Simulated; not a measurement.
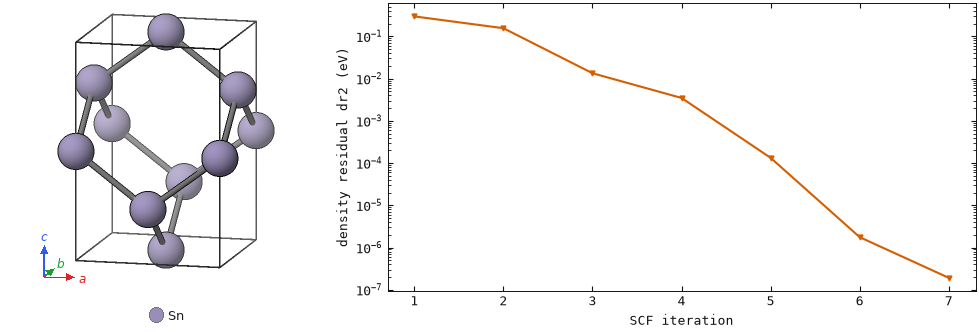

Beside the plot: the structure in its conventional cell.

The plot shows the SCF iterations of a calculation: density residual dr2.

Sn (2 atoms in the cell), run with an electronic-structure code.

```
crystal:
  lattice:
    - [0.0, 3.2831000381, 3.2831000381]
    - [3.4800860404, 0.0, 3.2831000381]
    - [3.4800860404, 3.2831000381, 0.0]
  atoms:
    - { symbol: Sn, position: [0.5, 0.5, 0.5] }
    - { symbol: Sn, position: [0.75, 0.75, 0.75] }
basis:
  ecutwfc: 500
kpoints:
  mp_grid: { grid: [16, 16, 16], shift: [0.5, 0.5, 0.5] }
hamiltonian:
  xc: r2scan
scf:
  occupations: { method: gaussian, width: 0.15 }
  initial_density: { chi_scale: 0.3 }
output:
  forces: true
  eigenvalues: true
  stress: true
```

Command:
```bash
dft run input.yaml --threads 1 --pin off --max-ram 2560MiB --backend cpu --events-out ev --progress --plain --runs-dir out
```

### Did the calculation converge?

It was still iterating, at step 7, when the time limit ended it. The residual is still falling at the last step (down to 1.9 × 10⁻⁷). From the first spectrum the program read the system as a metal and chose the Kerker preconditioner.

### Read the residual at the first and at the last step drawn.

It starts near 0.3 and ends near 2 × 10⁻⁷ eV.

Cost: the run behind this (2 atoms in its input) was stopped at its time limit after 1.8 min of wall time on one thread of Intel Xeon Platinum 8375C (Ice Lake), with a peak memory of 1.6 GiB. The host was shared, and the program was a development build.
